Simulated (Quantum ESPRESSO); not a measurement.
# Atomic motion in the optical modes of BaC₂

BaC₂ (space group I4/mmm, No. 139). Drawn are two of the zone-centre modes. The arrows give direction and relative size of each atom's displacement. Modes computed with LDA in Quantum ESPRESSO (a plane-wave cutoff of 1007 eV and 8 × 8 × 8 k-points), at the computed lattice constants.

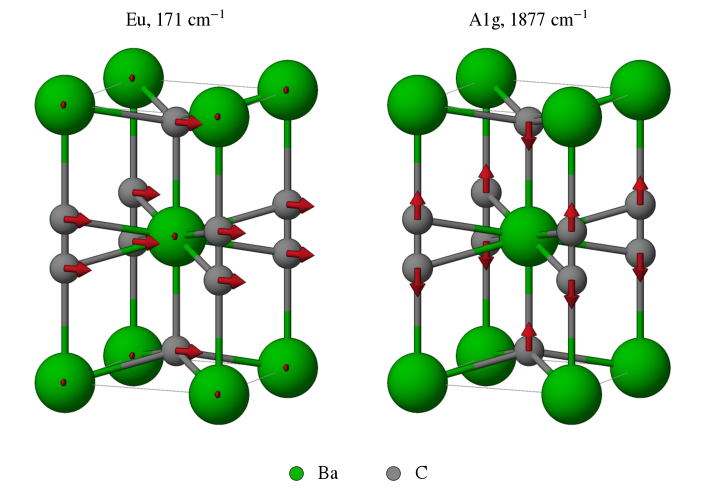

- The Eu mode at 171 cm⁻¹ is twofold, so the motion can also point elsewhere; in it C has 85 % of the kinetic energy. It absorbs infrared light.
- The A1g mode at 1877 cm⁻¹: the Ba atom stays at rest and the C atoms move. It is seen in Raman scattering.
- The electric field that a polar vibration sets up near the zone centre splits off a longitudinal mode at a higher frequency, which isn't drawn here.

The structure is taken as given: this run doesn't tell whether it is the form that the compound takes at room conditions.

Wall times in the study that this comes from, which may hold more runs than are used here (LDA, BaC2, 3 atoms, k-mesh 8×8×8, cutoff 74 Ry), on shared hosts:

| program | run | hardware | wall time |
| --- | --- | --- | --- |
| Quantum ESPRESSO's pw.x | SCF | 8 MPI ranks of Arm Neoverse V1 | 18 s |
| Quantum ESPRESSO's ph.x | phonons by linear response | 8 MPI ranks of Arm Neoverse V1 | 15 min |
| Quantum ESPRESSO's dynmat.x | zone-centre modes, IR and Raman | 1 thread of Arm Neoverse V1 | 0.48 s |

Each time is that of one step. Some steps read the files of earlier runs, which need not all be listed here.

[This study's Quantum ESPRESSO runs used a patched development version (8.0dev).]
